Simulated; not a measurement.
**CH8ClNSi2: one molecule under many settings**

How do the results and run time of CH8ClNSi2 respond when the settings are drawn wide?

The runs use an electronic-structure code, Gaussian basis; the settings change from run to run.

## (1) The relaxed structure

An earlier PBE0-D4 in a triple-zeta def2 set relaxation fixed the geometry.

SMILES `C[SiH2]N[SiH2]Cl`, 13 atoms, charge 0, spin multiplicity 1.

Atoms are counted from 1 here; the program's logs count them from 0.

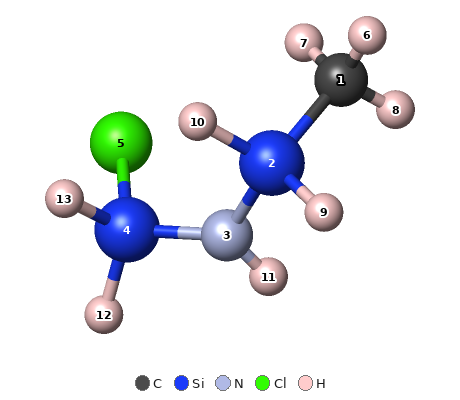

The structure; carbon dark grey, silicon blue, nitrogen light blue, chlorine green, hydrogen pink; atoms are numbered from 1 in the order of the file.

## (2) r2SCAN/cc-pVDZ

Options: finite nuclei, D3(BJ) with three-body dispersion, high accuracy, the search for lower states set to off.

in.yaml

```yaml
crystal:
  periodic: [false, false, false]
  atoms:
    - {symbol: C, position_ang: [-0.516110, -0.174613, 2.008174]}
    - {symbol: Si, position_ang: [0.277578, 0.869072, 0.684410]}
    - {symbol: N, position_ang: [-0.308002, 0.508642, -0.913385]}
    - {symbol: Si, position_ang: [0.397439, -0.545385, -2.053584]}
    - {symbol: Cl, position_ang: [-0.000384, -2.540311, -1.669116]}
    - {symbol: H, position_ang: [-0.109229, 0.074678, 2.992119]}
    - {symbol: H, position_ang: [-0.336517, -1.235718, 1.819448]}
    - {symbol: H, position_ang: [-1.596817, -0.013982, 2.041683]}
    - {symbol: H, position_ang: [0.025359, 2.308282, 0.969518]}
    - {symbol: H, position_ang: [1.742138, 0.618735, 0.637537]}
    - {symbol: H, position_ang: [-1.264109, 0.775659, -1.105745]}
    - {symbol: H, position_ang: [-0.158419, -0.270483, -3.397048]}
    - {symbol: H, position_ang: [1.867573, -0.409477, -1.999010]}
basis:
  gaussian: {orbitals: cc-pVDZ, nuclear_model: gaussian}
hamiltonian: {xc: {name: r2SCAN}, dispersion: d3bjatm}
accuracy: high
scf: {lower_state_search: off}
output: {forces: true}
```

Launch:

```sh
$ dft run in.yaml --threads 4 --pin off --events-out ev --progress --plain --max-ram 10444MiB
```

What it wrote:

```text
Functional definition: r2SCAN
  name "r2SCAN"
  cite "Furness, Kaplan, Ning, Perdew & Sun, J. Phys. Chem. Lett. 11, 8208 (2020) doi:10.1021/acs.jpclett.0c02405"
  cite "Furness, Kaplan, Ning, Perdew & Sun, J. Phys. Chem. Lett. 11, 9248 (2020) doi:10.1021/acs.jpclett.0c03077"
  parent r2scan
  parameter k0 = 0.174
  parameter k1 = 0.065
  parameter a1 = 4.9479
  exchange = r2scan_x(k0 = k0, k1 = k1, a1 = a1)
  correlation = r2scan_c
these checks for a lower state are left out or cut short: stability, starts, cluster_reference, orbital_swaps, neighbouring_geometries, increment
2980 factors; integrals over basis functions are off by at most 4.0e-9 eV
mean field evaluation 1: about -30923.7652 eV, gradient 7.0e1 eV
mean field evaluation 2: about -30903.5329 eV, gradient 1.1e2 eV
mean field evaluation 4: about -30934.1757 eV, gradient 7.3e0 eV
mean field evaluation 8: about -30934.2933 eV, gradient 3.3e-1 eV
mean field evaluation 16: about -30934.2936 eV, gradient 9.2e-6 eV
mean field -30934.29363351 eV, -1136.8143230141 hartree, gradient 8.2e-8 eV, S^2 0.000000; 0 other end points of the search recorded, 0 dependent functions left out
the calculation of the forces begins
reference -30934.29363442 eV, -1136.8143230476 hartree; 33, 33 occupied and 89, 89 virtual orbitals, 2980 factors
Total energy: -30934.39356152 eV, -1136.8179953008 hartree
Atom 0 at    -0.516110    -0.174613     2.008174 Å, force     0.016986     0.021489    -0.016183 eV/Å
Atom 1 at     0.277578     0.869072     0.684410 Å, force     0.220312     0.165126     0.515350 eV/Å
Atom 2 at    -0.308002     0.508642    -0.913385 Å, force    -0.186696     0.275013    -0.119352 eV/Å
Atom 3 at     0.397439    -0.545385    -2.053584 Å, force     0.342364     0.062277    -0.521633 eV/Å
Atom 4 at    -0.000384    -2.540311    -1.669116 Å, force    -0.135498    -0.667456     0.127801 eV/Å
Atom 5 at    -0.109229     0.074678     2.992119 Å, force     0.108224     0.066539     0.280772 eV/Å
Atom 6 at    -0.336517    -1.235718     1.819448 Å, force     0.050592    -0.304965    -0.052630 eV/Å
Atom 7 at    -1.596817    -0.013982     2.041683 Å, force    -0.309348     0.042429     0.014975 eV/Å
Atom 8 at     0.025359     2.308282     0.969518 Å, force    -0.038317     0.218029     0.041828 eV/Å
Atom 9 at     1.742138     0.618735     0.637537 Å, force     0.202764    -0.035025    -0.009272 eV/Å
Atom 10 at    -1.264109     0.775659    -1.105745 Å, force    -0.398685     0.092685    -0.070569 eV/Å
Atom 11 at    -0.158419    -0.270483    -3.397048 Å, force    -0.088500     0.041960    -0.199326 eV/Å
Atom 12 at     1.867573    -0.409477    -1.999010 Å, force     0.215802     0.021901     0.008237 eV/Å
Dipole moment:    -0.211802     0.321630     0.131162 e Å
Checks for a lower state left out: stability, starts, cluster_reference, orbital_swaps, neighbouring_geometries, increment
```

It took 7.5 s on 4 threads of Arm Neoverse V1, shared host; peak memory 0.4 GiB.

Largest force 0.693 eV/Å, dipole 1.95 D.

## (3) B97/def2-mTZVP

Options: density fitting with cc-pVTZ-jkfit.

in.yaml, as its differences from that of step 2:

```diff
@@ -17,6 +17,4 @@
 basis:
-  gaussian: {orbitals: cc-pVDZ, nuclear_model: gaussian}
-hamiltonian: {xc: {name: r2SCAN}, dispersion: d3bjatm}
-accuracy: high
-scf: {lower_state_search: off}
+  gaussian: {orbitals: def2-mTZVP, fitting: {mean_field: cc-pVTZ-jkfit}}
+hamiltonian: {xc: {name: B97}}
 output: {forces: true}
```

Same command.

What it wrote:

```text
Functional definition: B97
  name "B97"
  cite "Becke, J. Chem. Phys. 107, 8554 (1997) doi:10.1063/1.475007"
  parameter cx = 0.1943
  parameter cx0 = 0.8094
  parameter cx1 = 0.5073
  parameter cx2 = 0.7481
  parameter css0 = 0.1737
  parameter css1 = 2.3487
  parameter css2 = -2.4868
  parameter cos0 = 0.9454
  parameter cos1 = 0.7471
  parameter cos2 = -4.5961
  exchange = spin_sum(e_x_unif_s*poly(b97_u_x, cx0, cx1, cx2)) + cx*exact_x
  correlation = spin_sum(e_c_pw_same_spin*poly(b97_u_same, css0, css1, css2))
      + integral(e_c_pw_opposite_spin*poly(b97_u_opposite, cos0, cos1, cos2))
761 factors; integrals over basis functions are off by at most 1.5e-1 eV
mean field evaluation 1: about -30923.3517 eV, gradient 7.6e1 eV
mean field evaluation 2: about -30907.3199 eV, gradient 1.1e2 eV
mean field evaluation 4: about -30934.7539 eV, gradient 7.3e0 eV
mean field evaluation 8: about -30934.8736 eV, gradient 3.9e-2 eV
mean field -30934.87358320 eV, -1136.8356357723 hartree, gradient 4.1e-5 eV, S^2 0.000000; 0 other end points of the search recorded, 0 dependent functions left out
the calculation of the forces begins
reference -30934.87361439 eV, -1136.8356369183 hartree; 33, 33 occupied and 95, 95 virtual orbitals, 761 factors
Total energy: -30934.87361439 eV, -1136.8356369183 hartree
Atom 0 at    -0.516110    -0.174613     2.008174 Å, force    -0.035851    -0.053004     0.099513 eV/Å
Atom 1 at     0.277578     0.869072     0.684410 Å, force     0.231836     0.281190     0.179323 eV/Å
Atom 2 at    -0.308002     0.508642    -0.913385 Å, force    -0.072206     0.092434    -0.084884 eV/Å
Atom 3 at     0.397439    -0.545385    -2.053584 Å, force     0.242772     0.159708    -0.389760 eV/Å
Atom 4 at    -0.000384    -2.540311    -1.669116 Å, force    -0.077148    -0.480254     0.053210 eV/Å
Atom 5 at    -0.109229     0.074678     2.992119 Å, force    -0.011530    -0.028766     0.081196 eV/Å
Atom 6 at    -0.336517    -1.235718     1.819448 Å, force    -0.020573    -0.064004     0.044729 eV/Å
Atom 7 at    -1.596817    -0.013982     2.041683 Å, force    -0.063398    -0.026612     0.045804 eV/Å
Atom 8 at     0.025359     2.308282     0.969518 Å, force     0.007974     0.011414     0.005206 eV/Å
Atom 9 at     1.742138     0.618735     0.637537 Å, force     0.000820     0.013881     0.011686 eV/Å
Atom 10 at    -1.264109     0.775659    -1.105745 Å, force    -0.188082     0.080077    -0.044597 eV/Å
Atom 11 at    -0.158419    -0.270483    -3.397048 Å, force     0.006843     0.008413     0.014528 eV/Å
Atom 12 at     1.867573    -0.409477    -1.999010 Å, force    -0.021457     0.005523    -0.015954 eV/Å
Dipole moment:    -0.199466     0.337868     0.112212 e Å
```

Wall time 3.5 s (4 threads of Arm Neoverse V1, shared host); peak memory 0.29 GiB.

Largest force 0.489 eV/Å, dipole 1.96 D.

## (4) PBE0-DH/def2-mTZVPP

This run has atoms shaken by 0.08 Å, the search for lower states set to off.

in.yaml

```yaml
crystal:
  periodic: [false, false, false]
  atoms:
    - {symbol: C, position_ang: [-0.562405, -0.145929, 2.018779]}
    - {symbol: Si, position_ang: [0.308211, 0.887904, 0.711647]}
    - {symbol: N, position_ang: [-0.292284, 0.490427, -0.919818]}
    - {symbol: Si, position_ang: [0.299805, -0.640340, -2.213501]}
    - {symbol: Cl, position_ang: [-0.001691, -2.488730, -1.492059]}
    - {symbol: H, position_ang: [-0.118892, 0.031488, 3.046437]}
    - {symbol: H, position_ang: [-0.339255, -1.275955, 1.919473]}
    - {symbol: H, position_ang: [-1.497436, 0.022081, 2.063015]}
    - {symbol: H, position_ang: [0.016404, 2.290789, 0.964488]}
    - {symbol: H, position_ang: [1.728861, 0.582869, 0.667680]}
    - {symbol: H, position_ang: [-1.224429, 0.747705, -1.220102]}
    - {symbol: H, position_ang: [-0.151954, -0.298904, -3.476066]}
    - {symbol: H, position_ang: [1.977723, -0.359303, -2.056707]}
basis:
  gaussian: {orbitals: def2-mTZVPP}
hamiltonian: {xc: {name: PBE0-DH}}
scf: {lower_state_search: off}
output: {forces: true}
```

Launched as before.

What it wrote:

```text
Functional definition: PBE0-DH
  name "PBE0-DH"
  cite "Brémond & Adamo, J. Chem. Phys. 135, 024106 (2011) doi:10.1063/1.3604569"
  cite "Perdew, Burke & Ernzerhof, Phys. Rev. Lett. 77, 3865 (1996) doi:10.1103/PhysRevLett.77.3865"
  parameter a = 1/2
  parameter c = 1/8
  exchange = (1 - a)*pbe_x + a*exact_x
  correlation = (1 - c)*pbe_c + c*(mp2_os + mp2_ss)
these checks for a lower state are left out or cut short: starts, cluster_reference, orbital_swaps, neighbouring_geometries, increment
1515 factors; integrals over basis functions are off by at most 1.6e-3 eV
mean field evaluation 1: about -30913.0984 eV, gradient 5.7e1 eV
mean field evaluation 2: about -30913.0979 eV, gradient 5.7e1 eV
mean field evaluation 4: about -30919.5355 eV, gradient 7.9e0 eV
mean field evaluation 8: about -30919.6702 eV, gradient 3.1e-1 eV
mean field evaluation 16: about -30919.6705 eV, gradient 5.7e-5 eV
mean field -30919.67045325 eV, -1136.2769310516 hartree, gradient 1.9e-6 eV, S^2 0.000000; 0 other end points of the search recorded, 0 dependent functions left out
17 core orbitals not correlated: weight in the atoms' cores, before any rotation towards them, 1.000 or more for the frozen orbitals, at most 0.000 for the correlated occupied ones
reference -30919.67047708 eV, -1136.2769319272 hartree; 16, 16 occupied and 131, 131 virtual orbitals, 1515 factors
second order -24.02392135 eV of doubles, -0.00000000 eV of singles
the calculation of the forces begins
Total energy: -30922.67346725 eV, -1136.3872897804 hartree
Atom 0 at    -0.562405    -0.145929     2.018779 Å, force     8.311856    -2.876420     1.033748 eV/Å
Atom 1 at     0.308211     0.887904     0.711647 Å, force    -1.165251    -1.262454    -1.201195 eV/Å
Atom 2 at    -0.292284     0.490427    -0.919818 Å, force     0.339531    -0.977932    -1.734296 eV/Å
Atom 3 at     0.299805    -0.640340    -2.213501 Å, force     4.051739     2.782915     4.889447 eV/Å
Atom 4 at    -0.001691    -2.488730    -1.492059 Å, force    -0.332978    -1.228736    -0.246832 eV/Å
Atom 5 at    -0.118892     0.031488     3.046437 Å, force    -0.498053     0.266141    -1.094536 eV/Å
Atom 6 at    -0.339255    -1.275955     1.919473 Å, force    -0.596812     1.822936    -0.345702 eV/Å
Atom 7 at    -1.497436     0.022081     2.063015 Å, force    -7.043109     1.080564     0.271628 eV/Å
Atom 8 at     0.016404     2.290789     0.964488 Å, force     0.037452     0.505952     0.089793 eV/Å
Atom 9 at     1.728861     0.582869     0.667680 Å, force     0.473992     0.040748     0.052943 eV/Å
Atom 10 at    -1.224429     0.747705    -1.220102 Å, force    -0.028011     0.385242     0.695341 eV/Å
Atom 11 at    -0.151954    -0.298904    -3.476066 Å, force    -1.007970     0.152365    -1.763762 eV/Å
Atom 12 at     1.977723    -0.359303    -2.056707 Å, force    -2.542385    -0.691321    -0.646577 eV/Å
Dipole moment:    -0.255687     0.151521    -0.064167 e Å
Checks for a lower state left out: starts, cluster_reference, orbital_swaps, neighbouring_geometries, increment
```

It took 9 s on 4 threads of Arm Neoverse V1, shared host; peak memory 0.59 GiB.

Largest force 8.856 eV/Å, dipole 1.46 D.

## (5) PBE0/x2c-TZVPPall

Options: D3(BJ) with three-body dispersion.

in.yaml

```yaml
crystal:
  periodic: [false, false, false]
  atoms:
    - {symbol: C, position_ang: [-0.516110, -0.174613, 2.008174]}
    - {symbol: Si, position_ang: [0.277578, 0.869072, 0.684410]}
    - {symbol: N, position_ang: [-0.308002, 0.508642, -0.913385]}
    - {symbol: Si, position_ang: [0.397439, -0.545385, -2.053584]}
    - {symbol: Cl, position_ang: [-0.000384, -2.540311, -1.669116]}
    - {symbol: H, position_ang: [-0.109229, 0.074678, 2.992119]}
    - {symbol: H, position_ang: [-0.336517, -1.235718, 1.819448]}
    - {symbol: H, position_ang: [-1.596817, -0.013982, 2.041683]}
    - {symbol: H, position_ang: [0.025359, 2.308282, 0.969518]}
    - {symbol: H, position_ang: [1.742138, 0.618735, 0.637537]}
    - {symbol: H, position_ang: [-1.264109, 0.775659, -1.105745]}
    - {symbol: H, position_ang: [-0.158419, -0.270483, -3.397048]}
    - {symbol: H, position_ang: [1.867573, -0.409477, -1.999010]}
basis:
  gaussian: {orbitals: x2c-TZVPPall}
hamiltonian: {xc: {name: PBE0}, dispersion: d3bjatm}
output: {forces: true}
```

The command is unchanged.

What it wrote:

```text
Functional definition: PBE0
  name "PBE0"
  cite "Adamo & Barone, J. Chem. Phys. 110, 6158 (1999) doi:10.1063/1.478522"
  cite "Perdew, Burke & Ernzerhof, Phys. Rev. Lett. 77, 3865 (1996) doi:10.1103/PhysRevLett.77.3865"
  parent pbe
  parameter a = 0.25
  parameter kappa = 0.804
  parameter beta = 0.06672455060314922
  exchange = (1 - a)*pbe_x(kappa = kappa, mu = beta*pi^2/3) + a*exact_x
  correlation = pbe_c(beta = beta)
1715 factors; their error is unknown
mean field evaluation 1: about -30989.2941 eV, gradient 7.2e1 eV
mean field evaluation 2: about -30978.4623 eV, gradient 9.5e1 eV
mean field evaluation 4: about -30999.4468 eV, gradient 5.6e0 eV
mean field evaluation 8: about -30999.5158 eV, gradient 4.1e-2 eV
mean field evaluation 16: about -30999.5727 eV, gradient 1.1e-4 eV
mean field -30999.57268979 eV, -1139.2132840849 hartree, gradient 2.0e-5 eV, S^2 0.000000; 0 other end points of the search recorded, 0 dependent functions left out
the calculation of the forces begins
reference -30999.57272619 eV, -1139.2132854222 hartree; 33, 33 occupied and 267, 267 virtual orbitals, 1715 factors
Total energy: -30999.87553832 eV, -1139.2244135629 hartree
Relativity: scalar
Atom 0 at    -0.516110    -0.174613     2.008174 Å, force    -0.008168    -0.012013     0.021349 eV/Å
Atom 1 at     0.277578     0.869072     0.684410 Å, force     0.002134     0.002230    -0.001688 eV/Å
Atom 2 at    -0.308002     0.508642    -0.913385 Å, force    -0.021818     0.008751    -0.011726 eV/Å
Atom 3 at     0.397439    -0.545385    -2.053584 Å, force     0.002222     0.009771     0.001293 eV/Å
Atom 4 at    -0.000384    -2.540311    -1.669116 Å, force     0.000642     0.000939    -0.000671 eV/Å
Atom 5 at    -0.109229     0.074678     2.992119 Å, force    -0.011955    -0.007611    -0.028333 eV/Å
Atom 6 at    -0.336517    -1.235718     1.819448 Å, force    -0.004752     0.030524     0.001852 eV/Å
Atom 7 at    -1.596817    -0.013982     2.041683 Å, force     0.030676    -0.004083    -0.003060 eV/Å
Atom 8 at     0.025359     2.308282     0.969518 Å, force     0.004644    -0.018551    -0.005411 eV/Å
Atom 9 at     1.742138     0.618735     0.637537 Å, force    -0.017807     0.001789    -0.003315 eV/Å
Atom 10 at    -1.264109     0.775659    -1.105745 Å, force     0.037163    -0.012530     0.007251 eV/Å
Atom 11 at    -0.158419    -0.270483    -3.397048 Å, force     0.007495    -0.001846     0.020618 eV/Å
Atom 12 at     1.867573    -0.409477    -1.999010 Å, force    -0.020475     0.002630     0.001841 eV/Å
Dipole moment:    -0.204306     0.283646     0.125030 e Å
```

It took 7.5 s on 4 threads of Arm Neoverse V1, shared host; peak memory 1.1 GiB.

Largest force 0.040 eV/Å, dipole 1.78 D.

## (6) SPW92/def2-TZVPD

Options: multiplicity 3, atoms shaken by 0.15 Å, the search for lower states set to light.

in.yaml

```yaml
crystal:
  periodic: [false, false, false]
  atoms:
    - {symbol: C, position_ang: [-0.359784, -0.070880, 2.223416]}
    - {symbol: Si, position_ang: [0.256581, 0.741616, 0.524707]}
    - {symbol: N, position_ang: [-0.246504, 0.440102, -1.028710]}
    - {symbol: Si, position_ang: [0.624445, -0.634148, -2.259304]}
    - {symbol: Cl, position_ang: [-0.218474, -2.675503, -1.726628]}
    - {symbol: H, position_ang: [0.014643, 0.093183, 3.003531]}
    - {symbol: H, position_ang: [-0.350716, -1.189876, 1.816239]}
    - {symbol: H, position_ang: [-1.461951, -0.110499, 1.954965]}
    - {symbol: H, position_ang: [-0.294962, 2.329013, 1.212339]}
    - {symbol: H, position_ang: [1.675343, 0.600981, 0.617052]}
    - {symbol: H, position_ang: [-1.248679, 0.725720, -0.826428]}
    - {symbol: H, position_ang: [0.056555, -0.228306, -3.265954]}
    - {symbol: H, position_ang: [1.840316, -0.272782, -1.851405]}
basis:
  gaussian: {orbitals: def2-TZVPD}
magnetization: {spin_polarized: true, initial_magnetization: 2}
hamiltonian: {xc: {name: SPW92}}
scf: {lower_state_search: light}
output: {forces: true}
```

Same command.

What it wrote:

```text
Functional definition: SPW92
  name "SPW92"
  cite "Dirac, Proc. Camb. Phil. Soc. 26, 376 (1930) doi:10.1017/S0305004100016108"
  cite "Slater, Phys. Rev. 81, 385 (1951) doi:10.1103/PhysRev.81.385"
  cite "Perdew & Wang, Phys. Rev. B 45, 13244 (1992) doi:10.1103/PhysRevB.45.13244"
  exchange = slater_x
  correlation = pw_c
1591 factors; their error is unknown
mean field evaluation 1: about -30773.3241 eV, gradient 7.6e1 eV
mean field evaluation 2: about -30364.0490 eV, gradient 2.2e2 eV
mean field evaluation 4: about -30792.8958 eV, gradient 3.6e1 eV
mean field evaluation 8: about -30803.6310 eV, gradient 3.4e0 eV
mean field evaluation 16: about -30803.6786 eV, gradient 9.2e-2 eV
mean field evaluation 32: about -30802.1393 eV, gradient 5.3e0 eV
mean field evaluation 64: about -30800.4883 eV, gradient 4.4e0 eV
mean field evaluation 96: about -30803.5448 eV, gradient 9.6e-1 eV
mean field -30803.67865501 eV, -1132.0143110882 hartree, gradient 3.8e-5 eV, S^2 2.003814; 8 other end points of the search recorded, 0 dependent functions left out
the calculation of the forces begins
reference -30803.67871999 eV, -1132.0143134761 hartree; 34, 32 occupied and 244, 246 virtual orbitals, 1591 factors
Total energy: -30803.67871999 eV, -1132.0143134761 hartree
Atom 0 at    -0.359784    -0.070880     2.223416 Å, force    -7.557112    -5.329083   -15.233679 eV/Å
Atom 1 at     0.256581     0.741616     0.524707 Å, force    -0.245983     1.500745     3.436436 eV/Å
Atom 2 at    -0.246504     0.440102    -1.028710 Å, force    -0.735781    -0.401346    -0.169696 eV/Å
Atom 3 at     0.624445    -0.634148    -2.259304 Å, force    -0.479972    -4.197609     5.689895 eV/Å
Atom 4 at    -0.218474    -2.675503    -1.726628 Å, force     0.305754     1.327527     0.145540 eV/Å
Atom 5 at     0.014643     0.093183     3.003531 Å, force     5.476563     2.745727    12.044291 eV/Å
Atom 6 at    -0.350716    -1.189876     1.816239 Å, force     1.222301     1.463013     0.921535 eV/Å
Atom 7 at    -1.461951    -0.110499     1.954965 Å, force     0.453362     1.165184     1.460948 eV/Å
Atom 8 at    -0.294962     2.329013     1.212339 Å, force     0.630125    -1.610213    -1.030158 eV/Å
Atom 9 at     1.675343     0.600981     0.617052 Å, force     1.313674     0.104017    -0.085370 eV/Å
Atom 10 at    -1.248679     0.725720    -0.826428 Å, force    -0.371928    -0.462866    -1.192064 eV/Å
Atom 11 at     0.056555    -0.228306    -3.265954 Å, force    -3.640596     2.797993    -7.128782 eV/Å
Atom 12 at     1.840316    -0.272782    -1.851405 Å, force     3.629592     0.896913     1.141103 eV/Å
Dipole moment:    -0.041009     0.430264     0.568060 e Å
```

It took 16 s on 4 threads of Arm Neoverse V1, shared host; peak memory 0.76 GiB.

Largest force 17.821 eV/Å, dipole 3.43 D, ⟨S²⟩ 2.004.

[end of part 1 of 2]
